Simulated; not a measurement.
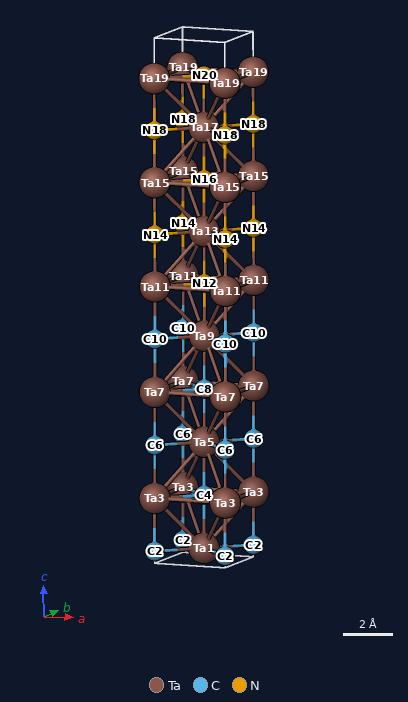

*The starting structure (ball-and-stick view of the reduced cell, seen slightly off an axis; atoms are numbered from 1 in the order of the input). An atom can appear more than once, as a periodic image.*

**Geometry relaxation of Ta2CN (part 1 of 3)**

The run: geometry relaxation of Ta2CN (interface cell, 20 atoms in the cell). Method and program: DFT PBEsol, scalar-relativistic, plane waves, PAW, no spin polarisation.

The structure derives from an entry of the Crystallography Open Database. It belongs to a series of runs on one base structure; here: coherent stack. Figures and captions count atoms from 1; the log counts them from 0 in places.

**The input**
```yaml
crystal:
  lattice:
    - [3.1393032032, 0.0, 0.0]
    - [0.0, 3.1393032032, 0.0]
    - [15.6568902108, 15.6568902108, 21.9824986404]
  atoms:
    - { symbol: Ta, position: [0.3865602678, 0.3865602678, 0.022745367] }
    - { symbol: C, position: [0.8865602678, 0.8865602678, 0.022745367] }
    - { symbol: Ta, position: [0.3829281093, 0.3829281093, 0.1237267259] }
    - { symbol: C, position: [0.8829281093, 0.8829281093, 0.1237267259] }
    - { symbol: Ta, position: [0.3792959508, 0.3792959508, 0.2247080847] }
    - { symbol: C, position: [0.8792959508, 0.8792959508, 0.2247080847] }
    - { symbol: Ta, position: [0.3756637922, 0.3756637922, 0.3256894435] }
    - { symbol: C, position: [0.8756637922, 0.8756637922, 0.3256894435] }
    - { symbol: Ta, position: [0.3720316337, 0.3720316337, 0.4266708024] }
    - { symbol: C, position: [0.8720316337, 0.8720316337, 0.4266708024] }
    - { symbol: Ta, position: [0.3720316337, 0.3720316337, 0.5266708024] }
    - { symbol: "N", position: [0.8720316337, 0.8720316337, 0.5266708024] }
    - { symbol: Ta, position: [0.3756637922, 0.3756637922, 0.6256894435] }
    - { symbol: "N", position: [0.8756637922, 0.8756637922, 0.6256894435] }
    - { symbol: Ta, position: [0.3792959508, 0.3792959508, 0.7247080847] }
    - { symbol: "N", position: [0.8792959508, 0.8792959508, 0.7247080847] }
    - { symbol: Ta, position: [0.3829281093, 0.3829281093, 0.8237267259] }
    - { symbol: "N", position: [0.8829281093, 0.8829281093, 0.8237267259] }
    - { symbol: Ta, position: [0.3865602678, 0.3865602678, 0.922745367] }
    - { symbol: "N", position: [0.8865602678, 0.8865602678, 0.922745367] }
basis:
  ecutwfc: 420
kpoints:
  mp_grid: { grid: [11, 11, 2] }
hamiltonian:
  xc: pbesol
scf:
  occupations: { method: gaussian, width: 0.1 }
output:
  forces: true
  stress: true
  eigenvalues: true
  populations: true
  write_density: true
  write_potential: true
  elf: true
  volumetric_format: npy
relax:
  adjacent_minimum: "off"
  f_tol: 0.02
  max_steps: 70
  cell: { fix: [a, b, gamma], stress_tol: 0.15 }
```

Run on 2 threads of AMD EPYC (Zen 3), 32 GiB of memory available, shared host.

Run as:
```bash
dft run input.yaml --threads 2 --pin off --max-ram 5120MiB --backend cpu --events-out ev --progress --plain --runs-dir out
```

**The program's output**
```
Engine: dft, x86_64-unknown-linux-gnu
Pseudopotentials: kind: paw
Pseudopotential: Ta, paw, valence charge 13, recommended cutoff 420 eV (normal), Ta.paw
Pseudopotential: C, paw, valence charge 4, recommended cutoff 420 eV (normal), C.paw
Pseudopotential: N, paw, valence charge 5, recommended cutoff 420 eV (normal), N.paw
Functional definition: PBEsol
  exchange = pbesol_x
  correlation = pbesol_c
Crystal: 20 atoms, lattice volume = 216.642 Å³
Basis set: ecut = 420 eV, 4281 PW (Γ), exchange–correlation on 48×48×432 points (8 copies of the dense FFT grid, shifted against one another)
Bands: 108, of which v1, the nominal top of the filled ones, is band 88 counted from 1 (87 counted from 0)
Symmetry: 4 space group operations
Space group: C2/m (ITA 12), of the structure as read, at distance tolerance 6.0e-5 Å
k-points: 72 of 242
Non-local potential: Ta, projectors of the file, l = 0: 3, l = 1: 2, l = 2: 2, l = 3: 1
Non-local potential: C, projectors of the file, l = 0: 2, l = 1: 2, l = 2: 1
Non-local potential: N, projectors of the file, l = 0: 2, l = 1: 2, l = 2: 1
PAW form: soft (Blöchl's): semilocal exchange-correlation on the pseudo side does not see the compensation charge
PAW frozen core: Ta, regenerated for the run's functional, and the local potential with it (the file was generated under x = pbe(κ = 0.804, μ = 0.2195149727645171), c = pbe(β = 0.06672455060314922))
PAW frozen core: C, regenerated for the run's functional, and the local potential with it (the file was generated under x = pbe(κ = 0.804, μ = 0.2195149727645171), c = pbe(β = 0.06672455060314922))
PAW frozen core: N, regenerated for the run's functional, and the local potential with it (the file was generated under x = pbe(κ = 0.804, μ = 0.2195149727645171), c = pbe(β = 0.06672455060314922))
PAW one-centre angular grid: Ta, 590 points (default); XC on 64 Gauss nodes
PAW one-centre angular grid: C, 110 points (default); XC on 64 Gauss nodes
PAW one-centre angular grid: N, 110 points (default); XC on 64 Gauss nodes
Initial density: superposition of atomic densities (neutral atoms: chi_scale 0, normalization atom), corrected by the library's trained network
Initial wavefunctions: pseudopotential atomic-orbital guess
Functional: x = pbesol(κ = 0.804, μ = 0.12345679012345678), c = pbesol(β = 0.046)
SCF iter   1: F=—  HF=-101208.055843 eV  |F-HF|=—  |Δ(HF+E_count)|=         —  Δρ=1.19e-2  dr2=3.90e-1  ethr=1.77e-3  ⟨swp⟩=5.1  Hψ=29376  notcnv=0  defer=8
preconditioner: auto → Kerker (q_TF=auto, 2.633 Å⁻¹)  [metal: Δε(μ)=0.017 eV  Ē_g=8.928 eV  σ=0.100 eV  W_gap=0.10  n_scr=62 (ndim 8)  ℏωp=24.6 eV  f_vac=0.000  D(μ)=8.05/eV (n_scr^D=62)]
SCF iter   2: F=—  HF=-101207.986039 eV  |F-HF|=—  |Δ(HF+E_count)|=   6.98e-2  Δρ=4.28e-3  dr2=7.75e-2  ethr=2.23e-4  ⟨swp⟩=2.0  Hψ=9924  notcnv=0  defer=12
SCF iter   3: F=—  HF=-101207.974263 eV  |F-HF|=—  |Δ(HF+E_count)|=   1.18e-2  Δρ=8.72e-4  dr2=7.90e-3  ethr=4.43e-5  ⟨swp⟩=2.0  Hψ=10169  notcnv=0  defer=12
SCF iter   4: F=—  HF=-101207.973759 eV  |F-HF|=—  |Δ(HF+E_count)|=   5.03e-4  Δρ=2.77e-4  dr2=3.90e-4  ethr=4.51e-6  ⟨swp⟩=2.0  Hψ=8834  notcnv=0  defer=12
SCF iter   5: F=—  HF=-101207.973712 eV  |F-HF|=—  |Δ(HF+E_count)|=   4.77e-5  Δρ=8.78e-5  dr2=3.55e-5  ethr=2.23e-7  ⟨swp⟩=2.0  Hψ=10295  notcnv=0  defer=12
SCF iter   6: F=—  HF=-101207.973808 eV  |F-HF|=—  |Δ(HF+E_count)|=   9.65e-5  Δρ=1.57e-5  dr2=2.79e-6  ethr=2.03e-8  ⟨swp⟩=2.0  Hψ=10505  notcnv=0  defer=122
SCF iter   7: F=—  HF=-101207.973808 eV  |F-HF|=—  |Δ(HF+E_count)|=   8.11e-8  Δρ=6.56e-6  dr2=2.72e-7  ethr=1.60e-9  ⟨swp⟩=1.3  Hψ=6941  notcnv=0  defer=124
SCF iter   8: F=-101207.973808 eV  HF=-101207.973808 eV  |F-HF|=1.92e-8  |Δ(HF+E_count)|=   2.74e-8  Δρ=9.86e-7  dr2=1.97e-8  ethr=5.71e-11  ⟨swp⟩=14.2  Hψ=53152  notcnv=0
SCF 1 converged in 8 iterations: F = -101207.973808 eV  dr2 = 1.97e-8
  greatest PAW one-centre occupation: 1.000 electrons in one spin orbital (limit 2), on the Ta atom at site 6 (counted from 0), in its partial waves of l = 0
relax step   1: F+E_penalty+E_count = -101207.97380799 eV  Δ(F+E_penalty+E_count) = +0.000e0 eV  max|allowed force component| = 5.681e-1 eV/Å  Δτ_max = 0.0000 Å  P = -3.794 GPa  Ω = 216.642 Å³  fix = [a, b, gamma]  reactions: a -6.322, b -6.322 GPa; gamma -0.057 GPa/rad  (8 SCF iters, dr2 threshold 1.00e-7 eV, accepted)
Crystal: 20 atoms, lattice volume = 216.988 Å³
Basis set: ecut = 420 eV, 4291 PW (Γ), exchange–correlation on 48×48×432 points (8 copies of the dense FFT grid, shifted against one another)
Initial density: handed on by an earlier stage of this run
Initial wavefunctions: those handed on with the density
iter 1 solved again at ethr=5.62e-4 eV; its pass at ethr=3.10e-3 eV (dr2=9.83e-1 eV) is discarded
SCF iter   1: F=—  HF=-101208.037932 eV  |F-HF|=—  |Δ(HF+E_count)|=         —  Δρ=4.19e-3  dr2=9.78e-1  ethr=5.62e-4  ⟨swp⟩=1.5  Hψ=29025  notcnv=0  defer=3
preconditioner: auto → Kerker (q_TF=auto, 2.632 Å⁻¹)  [metal: Δε(μ)=0.012 eV  Ē_g=8.980 eV  σ=0.100 eV  W_gap=0.07  n_scr=62 (ndim 8)  ℏωp=24.6 eV  f_vac=0.000  D(μ)=8.06/eV (n_scr^D=62)]
SCF iter   2: F=—  HF=-101208.021022 eV  |F-HF|=—  |Δ(HF+E_count)|=   1.69e-2  Δρ=1.88e-3  dr2=2.22e-1  ethr=5.59e-4  ⟨swp⟩=1.1  Hψ=7797  notcnv=0  defer=1
SCF iter   3: F=—  HF=-101208.015265 eV  |F-HF|=—  |Δ(HF+E_count)|=   5.76e-3  Δρ=5.94e-4  dr2=7.31e-3  ethr=1.27e-4  ⟨swp⟩=1.0  Hψ=7764  notcnv=0  defer=1
SCF iter   4: F=—  HF=-101208.014711 eV  |F-HF|=—  |Δ(HF+E_count)|=   5.54e-4  Δρ=1.59e-4  dr2=7.14e-5  ethr=4.18e-6  ⟨swp⟩=1.4  Hψ=7827  notcnv=0  defer=1
SCF iter   5: F=—  HF=-101208.014793 eV  |F-HF|=—  |Δ(HF+E_count)|=   8.17e-5  Δρ=3.80e-5  dr2=3.06e-6  ethr=4.08e-8  ⟨swp⟩=2.1  Hψ=10846  notcnv=0  defer=1
SCF iter   6: F=-101208.014792 eV  HF=-101208.014792 eV  |F-HF|=3.50e-7  |Δ(HF+E_count)|=   6.01e-7  Δρ=7.76e-6  dr2=4.07e-7  ethr=1.14e-9  ⟨swp⟩=15.1  Hψ=61367  notcnv=0
SCF 2 converged in 6 iterations: F = -101208.014792 eV  dr2 = 4.07e-7
relax step   2: F+E_penalty+E_count = -101208.01479170 eV  Δ(F+E_penalty+E_count) = -4.098e-2 eV  max|allowed force component| = 2.356e-1 eV/Å  Δτ_max = 0.0381 Å  P = -4.313 GPa  Ω = 216.988 Å³  energy of the carried Pulay correction = -8.790e-4 eV  fix = [a, b, gamma]  reactions: a -6.465, b -6.465 GPa; gamma -0.046 GPa/rad  (6 SCF iters, dr2 threshold 2.00e-6 eV, accepted)
Crystal: 20 atoms, lattice volume = 216.950 Å³
Basis set: ecut = 420 eV, 4287 PW (Γ), exchange–correlation on 48×48×432 points (8 copies of the dense FFT grid, shifted against one another)
iter 1 solved again at ethr=8.67e-4 eV; its pass at ethr=3.10e-3 eV (dr2=1.52e0 eV) is discarded
SCF iter   1: F=—  HF=-101208.049381 eV  |F-HF|=—  |Δ(HF+E_count)|=         —  Δρ=4.03e-3  dr2=1.51e0  ethr=8.67e-4  ⟨swp⟩=1.6  Hψ=28226  notcnv=0  defer=4
preconditioner: auto → Kerker (q_TF=auto, 2.632 Å⁻¹)  [metal: Δε(μ)=0.003 eV  Ē_g=8.986 eV  σ=0.100 eV  W_gap=0.02  n_scr=62 (ndim 8)  ℏωp=24.6 eV  f_vac=0.000  D(μ)=7.75/eV (n_scr^D=60)]
SCF iter   2: F=—  HF=-101208.029888 eV  |F-HF|=—  |Δ(HF+E_count)|=   1.95e-2  Δρ=1.70e-3  dr2=3.27e-1  ethr=8.64e-4  ⟨swp⟩=1.1  Hψ=7782  notcnv=0
SCF iter   3: F=—  HF=-101208.023868 eV  |F-HF|=—  |Δ(HF+E_count)|=   6.02e-3  Δρ=5.82e-4  dr2=2.04e-2  ethr=1.87e-4  ⟨swp⟩=1.1  Hψ=7800  notcnv=0  defer=5
SCF iter   4: F=—  HF=-101208.023159 eV  |F-HF|=—  |Δ(HF+E_count)|=   7.09e-4  Δρ=1.66e-4  dr2=7.58e-5  ethr=1.17e-5  ⟨swp⟩=1.0  Hψ=7796  notcnv=0  defer=5
SCF iter   5: F=—  HF=-101208.023254 eV  |F-HF|=—  |Δ(HF+E_count)|=   9.48e-5  Δρ=4.05e-5  dr2=3.70e-6  ethr=4.33e-8  ⟨swp⟩=2.2  Hψ=10759  notcnv=0  defer=5
SCF iter   6: F=-101208.023253 eV  HF=-101208.023253 eV  |F-HF|=1.80e-7  |Δ(HF+E_count)|=   7.14e-7  Δρ=8.65e-6  dr2=2.52e-7  ethr=1.14e-9  ⟨swp⟩=15.1  Hψ=61420  notcnv=0
SCF 3 converged in 6 iterations: F = -101208.023253 eV  dr2 = 2.52e-7
relax step   3: F+E_penalty+E_count = -101208.02325281 eV  Δ(F+E_penalty+E_count) = -8.461e-3 eV  max|allowed force component| = 6.249e-2 eV/Å  Δτ_max = 0.0221 Å  P = -4.127 GPa  Ω = 216.950 Å³  energy of the carried Pulay correction = -7.810e-4 eV  fix = [a, b, gamma]  reactions: a -6.383, b -6.383 GPa; gamma -0.033 GPa/rad  (6 SCF iters, dr2 threshold 2.00e-6 eV, accepted)
Crystal: 20 atoms, lattice volume = 217.083 Å³
iter 1 solved again at ethr=8.77e-6 eV; its pass at ethr=3.10e-3 eV (dr2=1.53e-2 eV) is discarded
SCF iter   1: F=—  HF=-101208.024264 eV  |F-HF|=—  |Δ(HF+E_count)|=         —  Δρ=7.39e-4  dr2=1.51e-2  ethr=8.77e-6  ⟨swp⟩=1.1  Hψ=28038  notcnv=0
preconditioner: auto → Kerker (q_TF=auto, 2.632 Å⁻¹)  [metal: Δε(μ)=0.004 eV  Ē_g=8.970 eV  σ=0.100 eV  W_gap=0.02  n_scr=66 (ndim 8)  ℏωp=24.6 eV  f_vac=0.000  D(μ)=7.06/eV (n_scr^D=52)]
SCF iter   2: F=—  HF=-101208.023972 eV  |F-HF|=—  |Δ(HF+E_count)|=   2.92e-4  Δρ=4.32e-4  dr2=7.06e-3  ethr=8.62e-6  ⟨swp⟩=1.0  Hψ=7776  notcnv=0
SCF iter   3: F=—  HF=-101208.023756 eV  |F-HF|=—  |Δ(HF+E_count)|=   2.16e-4  Δρ=8.55e-5  dr2=1.08e-4  ethr=4.03e-6  ⟨swp⟩=1.0  Hψ=7779  notcnv=0
SCF iter   4: F=—  HF=-101208.023848 eV  |F-HF|=—  |Δ(HF+E_count)|=   9.22e-5  Δρ=1.91e-5  dr2=8.17e-6  ethr=6.18e-8  ⟨swp⟩=1.9  Hψ=8298  notcnv=0
iter 5 did not close the SCF: its close was put off for the readings that it lacked (scf_convergence_deferred on its scf_iter line)
SCF iter   5: F=-101208.023847 eV  HF=-101208.023848 eV  |F-HF|=2.57e-7  |Δ(HF+E_count)|=   3.64e-7  Δρ=7.38e-6  dr2=2.94e-7  ethr=4.67e-9  ⟨swp⟩=2.0  Hψ=10139  notcnv=0
SCF iter   6: F=-101208.023848 eV  HF=-101208.023848 eV  |F-HF|=3.00e-8  |Δ(HF+E_count)|=   3.21e-8  Δρ=1.68e-6  dr2=3.24e-8  ethr=1.68e-10  ⟨swp⟩=9.8  Hψ=53339  notcnv=0
SCF 4 converged in 6 iterations: F = -101208.023848 eV  dr2 = 3.24e-8
relax step   4: F+E_penalty+E_count = -101208.02384769 eV  Δ(F+E_penalty+E_count) = -5.949e-4 eV  max|allowed force component| = 1.698e-2 eV/Å  Δτ_max = 0.0086 Å  P = -4.354 GPa  Ω = 217.083 Å³  energy of the carried Pulay correction = -1.121e-3 eV  fix = [a, b, gamma]  reactions: a -6.479, b -6.479 GPa; gamma -0.036 GPa/rad  (6 SCF iters, dr2 threshold 3.72e-7 eV, accepted)
Initial wavefunctions: pseudopotential atomic-orbital guess (no wavefunctions were taken with the density)
iter 1 solved again at ethr=1.55e-7 eV; its pass at ethr=3.10e-3 eV (dr2=2.72e-4 eV) is discarded
SCF iter   1: F=—  HF=-101208.024914 eV  |F-HF|=—  |Δ(HF+E_count)|=         —  Δρ=1.03e-4  dr2=5.47e-7  ethr=1.55e-7  ⟨swp⟩=3.2  Hψ=48574  notcnv=0
preconditioner: auto → Kerker (q_TF=auto, 2.632 Å⁻¹)  [metal: Δε(μ)=0.017 eV  Ē_g=8.970 eV  σ=0.100 eV  W_gap=0.10  n_scr=66 (ndim 8)  ℏωp=24.6 eV  f_vac=0.000  D(μ)=7.14/eV (n_scr^D=52)]
SCF iter   2: F=—  HF=-101208.025027 eV  |F-HF|=—  |Δ(HF+E_count)|=   1.13e-4  Δρ=5.22e-5  dr2=1.45e-7  ethr=3.13e-10  ⟨swp⟩=2.1  Hψ=13001  notcnv=0
SCF iter   3: F=—  HF=-101208.025029 eV  |F-HF|=—  |Δ(HF+E_count)|=   2.73e-6  Δρ=1.07e-6  dr2=2.54e-9  ethr=8.30e-11  ⟨swp⟩=1.0  Hψ=7776  notcnv=0
iter 4 did not close the SCF: its close was put off for the readings that it lacked (scf_convergence_deferred on its scf_iter line)
SCF iter   4: F=-101208.025029 eV  HF=-101208.025029 eV  |F-HF|=7.57e-10  |Δ(HF+E_count)|=  9.02e-10  Δρ=2.97e-7  dr2=8.22e-10  ethr=1.45e-12  ⟨swp⟩=2.0  Hψ=10015  notcnv=0
iter 5 did not close the SCF: its close was put off for the readings that it lacked (scf_convergence_deferred on its scf_iter line)
SCF iter   5: F=-101208.025029 eV  HF=-101208.025029 eV  |F-HF|=2.91e-11  |Δ(HF+E_count)|=  1.46e-11  Δρ=6.80e-8  dr2=3.40e-11  ethr=1.00e-12  ⟨swp⟩=1.0  Hψ=7776  notcnv=0
SCF iter   6: F=-101208.025029 eV  HF=-101208.025029 eV  |F-HF|=1.46e-11  |Δ(HF+E_count)|=  1.46e-11  Δρ=2.87e-8  dr2=6.75e-12  ethr=1.00e-12  ⟨swp⟩=5.3  Hψ=32950  notcnv=0
SCF 5 converged in 6 iterations: F = -101208.025029 eV  dr2 = 6.75e-12
relax step   5: F+E_penalty+E_count = -101208.02502931 eV  Δ(F+E_penalty+E_count) = -1.182e-3 eV  max|allowed force component| = 1.708e-2 eV/Å  Δτ_max = 0.0000 Å  P = -4.345 GPa  Ω = 217.083 Å³  fix = [a, b, gamma]  reactions: a -6.477, b -6.477 GPa; gamma -0.036 GPa/rad  stress off target by 8.81e-2 GPa on what of the cell is left free  SCF on the basis re-selected at this cell (its energy is not comparable with the rows above)  (6 SCF iters)
```

The PBEsol cell relaxation behind this (20 atoms in its input) took 4.1 min of wall time on 2 threads of AMD EPYC 7R43 (Zen 3). The machine was shared, so the time is rough. The program was a development build.
